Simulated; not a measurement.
## As_Ga in GaAs (F-43m), charge +2

Wanted: the geometry of As_Ga at charge +2 in GaAs (F-43m), and the states that it brings. We take a cell of 64 host atoms with 1 Ga taken out and 1 As put in.

Calculated with an electronic-structure code; plane-wave PAW DFT, PBEsol; relaxation of all atoms of a supercell at fixed charge in a uniform background; PAW set soft_1.

### 1. The starting structure

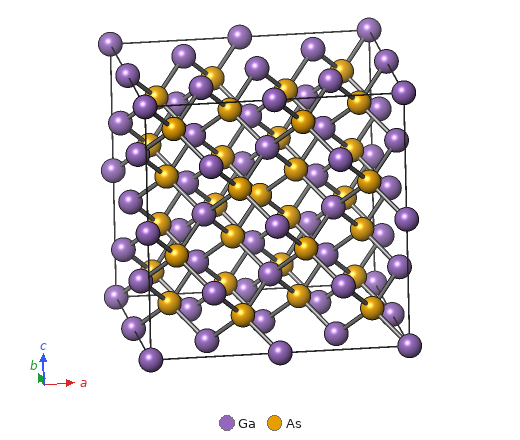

Start, viewed slightly off an axis; gallium purple, arsenic orange. Bonds to atoms that aren't drawn are left out. Some periodic images of atoms are drawn too.

The cell holds 64 atoms: 31 Ga and 33 As. Its edges and angles: a = 11.320 Å, b = 11.320 Å, c = 11.320 Å, α = 90.0°, β = 90.0°, γ = 90.0°. It derives from GaAs (space group F-43m). Nearest the centre at fractional (0.500, 0.500, 0.500): As57 at 0.00 Å, As8 at 2.45 Å, As46 at 2.45 Å, As31 at 2.45 Å, As53 at 2.45 Å, Ga27 at 4.00 Å, Ga19 at 4.00 Å, Ga12 at 4.00 Å. The cell carries charge +2.

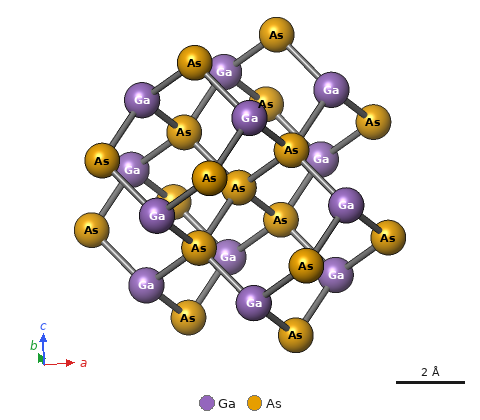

The atoms within 5 Å of the centre.

Coordinates:

```xyz
64
Lattice="11.3200 0.0000 0.0000 0.0000 0.0000 -11.3200 0.0000 11.3200 0.0000" Properties=species:S:1:pos:R:3 pbc="T T T"
Ga    0.0000    0.0000    0.0000
Ga    0.0000    2.8300   -2.8300
Ga    2.8300    2.8300    0.0000
Ga    2.8300    0.0000   -2.8300
As    1.4150    4.2450   -1.4150
As    1.4150    1.4150   -4.2450
As    4.2450    1.4150   -1.4150
As    4.2450    4.2450   -4.2450
Ga    0.0000    5.6600    0.0000
Ga    0.0000    8.4900   -2.8300
Ga    2.8300    8.4900    0.0000
Ga    2.8300    5.6600   -2.8300
As    1.4150    9.9050   -1.4150
As    1.4150    7.0750   -4.2450
As    4.2450    7.0750   -1.4150
As    4.2450    9.9050   -4.2450
Ga    0.0000    0.0000   -5.6600
Ga    0.0000    2.8300   -8.4900
Ga    2.8300    2.8300   -5.6600
Ga    2.8300    0.0000   -8.4900
As    1.4150    4.2450   -7.0750
As    1.4150    1.4150   -9.9050
As    4.2450    1.4150   -7.0750
As    4.2450    4.2450   -9.9050
Ga    0.0000    5.6600   -5.6600
Ga    0.0000    8.4900   -8.4900
Ga    2.8300    8.4900   -5.6600
Ga    2.8300    5.6600   -8.4900
As    1.4150    9.9050   -7.0750
As    1.4150    7.0750   -9.9050
As    4.2450    7.0750   -7.0750
As    4.2450    9.9050   -9.9050
Ga    5.6600    0.0000    0.0000
Ga    5.6600    2.8300   -2.8300
Ga    8.4900    2.8300    0.0000
Ga    8.4900    0.0000   -2.8300
As    7.0750    4.2450   -1.4150
As    7.0750    1.4150   -4.2450
As    9.9050    1.4150   -1.4150
As    9.9050    4.2450   -4.2450
Ga    5.6600    5.6600    0.0000
Ga    5.6600    8.4900   -2.8300
Ga    8.4900    8.4900    0.0000
Ga    8.4900    5.6600   -2.8300
As    7.0750    9.9050   -1.4150
As    7.0750    7.0750   -4.2450
As    9.9050    7.0750   -1.4150
As    9.9050    9.9050   -4.2450
Ga    5.6600    0.0000   -5.6600
Ga    5.6600    2.8300   -8.4900
Ga    8.4900    2.8300   -5.6600
Ga    8.4900    0.0000   -8.4900
As    7.0750    4.2450   -7.0750
As    7.0750    1.4150   -9.9050
As    9.9050    1.4150   -7.0750
As    9.9050    4.2450   -9.9050
As    5.6600    5.6600   -5.6600
Ga    5.6600    8.4900   -8.4900
Ga    8.4900    8.4900   -5.6600
Ga    8.4900    5.6600   -8.4900
As    7.0750    9.9050   -7.0750
As    7.0750    7.0750   -9.9050
As    9.9050    7.0750   -7.0750
As    9.9050    9.9050   -9.9050
```

Known beforehand: the electronic dielectric constant, 14.26, and the static one, 16.21, computed on the host (DFPT, PBEsol).

The cell's shortest repeat is 11.3 Å.

### 2. Relaxing the atoms, PBEsol

Each atom starts 0.04 Å or so off its site in a random direction: a symmetric start keeps its symmetry, and would miss off-centre moves and Jahn–Teller distortions. Forces are taken at one point at (¼, ¼, ¼). The cell holds 2 electrons fewer than the neutral one, with a uniform background that keeps it neutral on the whole.

Contents of qp2.relax/input.yaml:

```yaml
crystal:
  lattice:
    - [5.66, 0.0, 0.0]
    - [0.0, 0.0, -5.66]
    - [0.0, 5.66, 0.0]
  atoms:
    - { symbol: Ga, position: [0.0, 0.0, 0.0] }
    - { symbol: Ga, position: [0.0, 0.5, 0.5] }
    - { symbol: Ga, position: [0.5, 0.0, 0.5] }
    - { symbol: Ga, position: [0.5, 0.5, 0.0] }
    - { symbol: As, position: [0.25, 0.25, 0.75] }
    - { symbol: As, position: [0.25, 0.75, 0.25] }
    - { symbol: As, position: [0.75, 0.25, 0.25] }
    - { symbol: As, position: [0.75, 0.75, 0.75] }
  supercell: [2, 2, 2]
  defects: [{ substitution: { at: 56, symbol: As } }]
total_charge: 2
basis:
  ecutwfc: 420
  xc_grid: 2
hamiltonian:
  xc: pbesol
  pseudopotentials: { kind: paw, paw: { folder: soft_1 }, xc_functional: pbe }
kpoints:
  mp_grid: { grid: [1, 1, 1], shift: [0.25, 0.25, 0.25] }
scf:
  occupations: { method: fixed }
  max_iter: 60
output:
  forces: true
  charged_corrections:
    epsilon: 14.26
    static_epsilon: 16.21
    defect_position: [0.5, 0.5, 0.5]
relax:
  f_tol: 0.015
  max_steps: 60
  random_displacement: { amplitude: 0.04, seed: 2401 }
checkpoint:
  write: "../qp2.relax.run"
  compress: false
  write_wavefunctions: true
  write_every: 100000
```

Run with:

```
$ dft run input.yaml --threads 32 --pin off --max-ram 84787MiB --backend cuda --events-out ev --progress --plain --runs-dir out --max-vram 78GiB
```

Numbers of over 12 decimals in the logs are rounded to 6 here.

The program printed:

```text
[... repeated set-up lines and file paths are left out, and long positions are rounded to six places ...]
Engine: dft, aarch64-unknown-linux-gnu
Pseudopotentials: kind: paw
Pseudopotential: Ga, paw, valence charge 13, recommended cutoff 420 eV (normal), soft_1/Ga.paw
Pseudopotential: As, paw, valence charge 15, recommended cutoff 420 eV (normal), soft_1/As.paw
Functional definition: PBEsol
  exchange = pbesol_x
  correlation = pbesol_c
[...]
Crystal: 64 atoms, lattice volume = 1450.572 Å³
Basis set: ecut = 420 eV, 28353 PW (Γ), exchange–correlation on 160×160×160 points (8 copies of the dense FFT grid, shifted against one another)
Bands: 538, of which v1, the nominal top of the filled ones, is band 448 counted from 1 (447 counted from 0)
Symmetry: 1 space group operations
k-points: 1
Non-local potential: Ga, projectors of the file, l = 0: 2, l = 1: 2, l = 2: 3, l = 3: 1
Non-local potential: As, projectors of the file, l = 0: 2, l = 1: 2, l = 2: 3, l = 3: 1
PAW form: soft (Blöchl's): semilocal exchange-correlation on the pseudo side does not see the compensation charge
PAW frozen core: Ga, regenerated for the run's functional, and the local potential with it (the file was generated under x = pbe(κ = 0.804, μ = 0.219515), c = pbe(β = 0.066725))
PAW frozen core: As, regenerated for the run's functional, and the local potential with it (the file was generated under x = pbe(κ = 0.804, μ = 0.219515), c = pbe(β = 0.066725))
PAW one-centre angular grid: Ga, 590 points (default); XC on 64 Gauss nodes
PAW one-centre angular grid: As, 590 points (default); XC on 64 Gauss nodes
Initial density: superposition of atomic densities (chi_scale 0.1, normalization cell, long waves kept (reshape's long-wave potential 0.18 eV rms))
Initial wavefunctions: pseudopotential atomic-orbital guess
[...]
Functional: x = pbesol(κ = 0.804, μ = 0.123457), c = pbesol(β = 0.046)
SCF iter   1: F=—  HF=-274911.273547 eV  |Δ(HF+E_count)|=         —  Δρ=4.80e-2  dr2=3.32e1  Hψ=1551
preconditioner: auto → Resta (q_TF=auto, 2.518 Å⁻¹)  ε∞=3.5  [insulator: Δε(μ)=1.287 eV  Ē_g=14.789 eV  n_scr=388 (ndim 8)  ℏωp=23.2 eV  f_vac=0.001  ε∞_Penn≈3.5]
SCF iter   2: F=—  HF=-274905.152524 eV  |Δ(HF+E_count)|=    6.12e0  Δρ=2.38e-2  dr2=6.16e0  Hψ=675
[...]
SCF iter   9: F=-274903.142734 eV  HF=-274903.142735 eV  |Δ(HF+E_count)|=   3.52e-5  Δρ=1.43e-5  dr2=2.58e-6  Hψ=2051
SCF 1 converged in 9 iterations: F = -274903.142734 eV  dr2 = 2.58e-6
  greatest PAW one-centre occupation: 0.999 electrons in one spin orbital (limit 2), on the As atom at site 56 (counted from 0), in its partial waves of l = 2
relax step   1: F+E_penalty+E_count = -274903.14273385 eV  Δ(F+E_penalty+E_count) = +0.000e0 eV  max|allowed force component| = 9.527e-1 eV/Å  Δτ_max = 0.0000 Å  (9 SCF iters, dr2 threshold 5.63e-6 eV, accepted)
[... the SCF cycles and remarks between the steps are left out from here to the last step ...]
relax step   2: F+E_penalty+E_count = -274903.83066571 eV  Δ(F+E_penalty+E_count) = -6.879e-1 eV  max|allowed force component| = 1.996e-1 eV/Å  Δτ_max = 0.0978 Å  (6 SCF iters, dr2 threshold 5.67e-5 eV, accepted)
relax step   3: F+E_penalty+E_count = -274903.86081101 eV  Δ(F+E_penalty+E_count) = -3.015e-2 eV  max|allowed force component| = 1.592e-1 eV/Å  Δτ_max = 0.0566 Å  (6 SCF iters, dr2 threshold 2.49e-6 eV, accepted)
relax step   4: F+E_penalty+E_count = -274903.84925756 eV  Δ(F+E_penalty+E_count) = +1.155e-2 eV  max|allowed force component| = 1.681e-1 eV/Å  Δτ_max = 0.0645 Å  (6 SCF iters, dr2 threshold 1.58e-6 eV, rejected (line search))
relax step   5: F+E_penalty+E_count = -274903.86687134 eV  Δ(F+E_penalty+E_count) = -6.060e-3 eV  max|allowed force component| = 2.470e-2 eV/Å  Δτ_max = 0.0322 Å  (7 SCF iters, accepted)
[...]
SCF iter   1: F=—  HF=-274903.864734 eV  |Δ(HF+E_count)|=         —  Δρ=2.15e-4  dr2=2.79e-4  Hψ=938
[...]
SCF iter   2: F=—  HF=-274903.864703 eV  |Δ(HF+E_count)|=   3.11e-5  Δρ=1.07e-4  dr2=6.39e-5  Hψ=599
SCF iter   3: F=—  HF=-274903.867163 eV  |Δ(HF+E_count)|=   2.46e-3  Δρ=1.32e-5  dr2=3.73e-6  Hψ=902
SCF iter   4: F=—  HF=-274903.867163 eV  |Δ(HF+E_count)|=   6.63e-8  Δρ=6.16e-6  dr2=7.16e-7  Hψ=902
SCF iter   5: F=—  HF=-274903.867163 eV  |Δ(HF+E_count)|=   9.88e-8  Δρ=2.48e-6  dr2=1.18e-7  Hψ=902
SCF iter   6: F=-274903.867163 eV  HF=-274903.867163 eV  |Δ(HF+E_count)|=   1.50e-8  Δρ=7.87e-7  dr2=1.26e-8  Hψ=1751
SCF 6 converged in 6 iterations: F = -274903.867163 eV  dr2 = 1.26e-8
relax step   6: F+E_penalty+E_count = -274903.86716293 eV  Δ(F+E_penalty+E_count) = -2.916e-4 eV  max|allowed force component| = 3.743e-3 eV/Å  Δτ_max = 0.0064 Å  (6 SCF iters, accepted)
[...]
NSCF: frozen V_eff on 1 k-points
the band table was solved once a step of the walk had ended and its energy, with any forces and stress, was formed, with the checks that follow a solve (2293 applications of the Hamiltonian). They found nothing against the state; [...]
SCF converged after 6 iterations
Free energy (F): -274903.867163 eV
Harris-Foulkes:  -274903.867163 eV  (|F-HF|=3.61e-9)
Internal energy: -274903.867163 eV  (E = F + TS)
E sigma→0 (E₀):  -274903.867163 eV
Fermi energy:    7.520233 eV
--- Per-component energies (eV) ---
  E_band       = -10603.246189
  E_kinetic    = 6674.891514
  E_local      = -117826.264358  (includes V_loc(G=0)·N_el)
  E_nonlocal   = -15791.308024
  E_hartree    = 68420.348980
  E_xc         = -4239.223172
  E_vxc        = -4147.675339  (∫ρ·V_xc dr)
  E_paw        = -125559.564625  (= ΣΔE_a)
  E_vpaw       = -16353.578518  (= ΣTr[D̂ρ^β])
  E_aug_tail   = -0.007693  (compensation charges beyond the density's cutoff)
  E_ewald      = -86641.384334
  E_core_change = 58.644549  (= ΣΔE_core)
  E_smearing   = -0.000000  (= −TS)
  E_closure    = -0.000000  (closes the sum)
  E_deformation_potential = 27.743757  (in the stress; not in F)
  Σ components = -274903.867163   (vs F -274903.867163, Δ=0.00e0)
--- Forces (eV/Å), atoms counted from 1 ---
  atom   1  Ga     0.00050758    -0.00057105    -0.00023591
  atom   2  Ga     0.00046686    -0.00135208     0.00144564
  [... 4 atoms left out ...]
  [... 58 more lines of this table ...]
  max |Σ_I F_I| component: 1.46e-5 eV/Å
--- Charged-cell corrections in eV (Makov–Payne, q = +2.000 e, ε = 16.210) ---
  F (periodic)     = -274903.867163  (uncorrected; the corrections below are reported, never added to it)
  E_corr1          = +0.445305  (monopole, q²α_M/2εL)
  F Makov-Payne    = -274903.421858  (F + E_corr1; no measured alignment; for a localised charge, not one spread in a band: unchecked)
  no potential alignment in this run, which stands beside a crystal: run the host's input off dft write-host-input, and read the two finished runs by dft place-levels (neither reads a slab, a wire or a sheet, whose cell leaves a vacuum)
--- Band table (eV) ---
  k-point 0: bands = ["-29.2208", "-29.2109", "-29.2109", "-29.1968", "-29.1968", "-28.0984", "-28.0944", "-28.0938", "-28.0925", [... rest cut ...]
--- Relaxed structure (6 steps of the walk, 5 accepted, 0 SCFs on fresh bases) ---
  F+E_penalty+E_count = -274903.86716293 eV   max|allowed force component| = 3.743e-3 eV/Å
  atoms:
    - { symbol: Ga, position: [0.000118, -0.000195, 0.000506] }
    - { symbol: Ga, position: [-0.000359, 0.248823, 0.249496] }
    [... 4 atoms left out ...]
  [... 58 more lines of this table ...]
```

Elapsed: 6.9 s, on 1 × NVIDIA GB200 with 32 threads of Arm Neoverse V2, shared host; peak memory 1.8 GiB.

Step by step:

```
step  energy less that of the first step (eV)  largest force component (eV/Å)
   1                                   0.0000                          0.9527
   2                                  -0.6879                          0.1996
   3                                  -0.7181                          0.1592
   4                                  -0.7065                          0.1681
   5                                  -0.7241                          0.0247
   6                                  -0.7244                          0.0037
```

Relaxation step 4 was tried and not accepted.

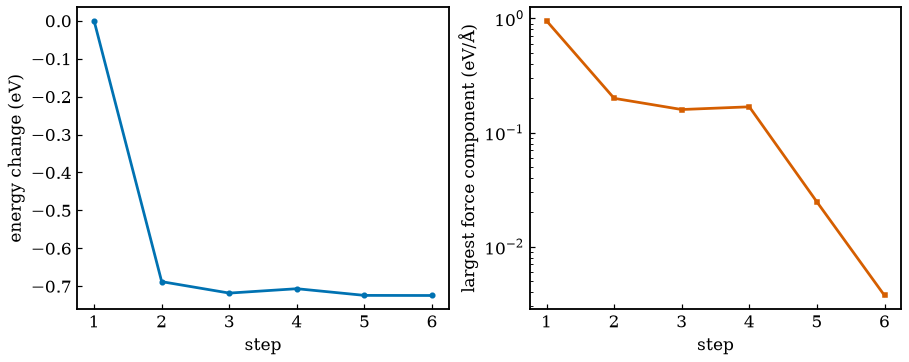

Energy and largest force along the relaxation.

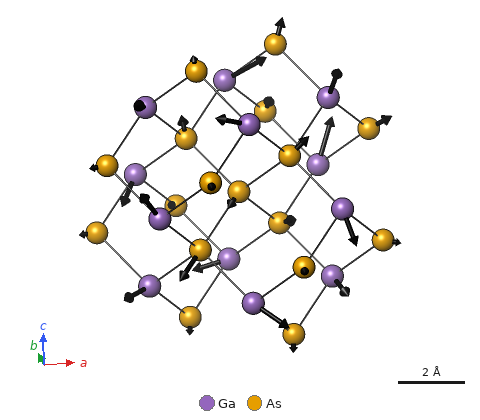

Displacements in the relaxation from the typed sites near the centre, exaggerated, the mean shift taken out; the longest in the cell stands for 0.08 Å.

The atoms that moved most (Å, from the sites as typed, ahead of the random displacement, the mean shift of all atoms taken out):

```
atom      dx      dy      dz  length
Ga58   0.067   0.025  -0.026   0.076
Ga59   0.025   0.026  -0.066   0.076
Ga60   0.026   0.066  -0.025   0.075
Ga34   0.048  -0.032   0.032   0.066
Ga19  -0.032  -0.031  -0.048   0.065
Ga12  -0.031   0.047   0.032   0.065
 As8  -0.035  -0.035   0.035   0.061
Ga44   0.016  -0.050   0.018   0.055
```

The largest force component ends at 0.0037 eV/Å, within the tolerance of 0.015 eV/Å. The energy fell by 0.72 eV, counted from the randomly displaced start.

Neighbours of As57 at the end:

```
atom  distance (Å)
 As8         2.486
As31         2.488
As46         2.489
As53         2.489
Ga51         4.026
Ga42         4.026
Ga28         4.026
Ga44         4.026
Ga50         4.026
Ga19         4.026
Ga12         4.027
Ga34         4.027
Ga27         4.027
Ga60         4.060
Ga58         4.060
Ga59         4.060
```

### 3. A series in cutoff

Contents of qp2.e250/input.yaml:

```yaml
crystal:
  checkpoint: "../qp2.relax.run"
  host: checkpoint
total_charge: 2
basis:
  ecutwfc: 250
  xc_grid: 2
hamiltonian:
  xc: pbesol
  pseudopotentials: { kind: paw, paw: { folder: soft_1 }, xc_functional: pbe }
kpoints:
  mp_grid: { grid: [1, 1, 1], shift: [0.25, 0.25, 0.25] }
scf:
  occupations: { method: fixed }
  max_iter: 60
output:
  forces: true
  charged_corrections:
    epsilon: 14.26
    static_epsilon: 16.21
    defect_position: [0.5, 0.5, 0.5]
  eigenvalues: true
checkpoint:
  write: "../qp2.e250.run"
  compress: false
  write_wavefunctions: false
  write_every: 100000
```

Single points on the same structure, on 1 × NVIDIA GB200 with 32 threads of Arm Neoverse V2, shared host:

```
    setting  threads  energy less the last (eV)  largest force (eV/Å)  SCF cycles   time  peak memory (GiB)
ecutwfc 250       32                    51.7786                 0.047          11  1.9 s                1.2
ecutwfc 300       32                     4.7185                 0.007          11  2.1 s                1.2
ecutwfc 350       32                     0.3222                 0.004          11  2.2 s                1.2
ecutwfc 420       32                     0.0589                 0.004          11  2.3 s                1.4
ecutwfc 500       32                     0.0120                 0.004          11  2.4 s                1.5
ecutwfc 600       32                     0.0035                 0.004          11  2.6 s                1.4
ecutwfc 750       32                     0.0000                 0.004          11  3.7 s                1.6
```

### 4. What came out

```yaml
charge: +2
total_moment: none, the run has no spin polarisation
energy_gained_in_the_first_finished_relaxation_of_this_state_as_set_up: 0.72 eV, from the randomly displaced start
largest_displacement_from_the_ideal_sites: 0.08 Å
neighbours_of_as57: As 2.49, As 2.49, As 2.49, As 2.49, Ga 4.03, Ga 4.03, Ga 4.03, Ga 4.03, Ga 4.03, Ga 4.03, Ga 4.03, Ga 4.03, Ga 4.03, Ga 4.06 Å
move_of_as57_off_its_site: 0.03 Å
```

In words: At charge +2 the cell relaxes by 0.72 eV from its start (a figure that depends in part on that start) in its first finished relaxation; after the last one (PBEsol) atoms stand up to 0.08 Å from the ideal sites. The energy fell by 0.724 eV from the randomly displaced start; against the sites as typed, Ga58 ends farthest off, by 0.08 Å, once the mean shift is taken out. The character of the states at the filling edge was not obtained, because no run with that analysis finished for this charge. Keep in mind: one k-point off the zone centre stands for the whole zone; PBEsol makes the gap too small and tends to spread out bound carriers.

[Logs are printed without paths, hosts, clocks, repeated set-up lines and the standing remarks that a program may print on its own settings, such as how far it seeks lower states.]

[Hosts, paths, dates, database ids (printed as entryN), source tags and the programs' standing remarks are cut or masked in the printed files.]

[A defect's name tells the site on which it was built; relaxed atoms can leave that site.]

[For some hosts the program warned that the k-mesh of the response run may be too coarse for force constants and the static dielectric constant; such warnings are not shown here.]
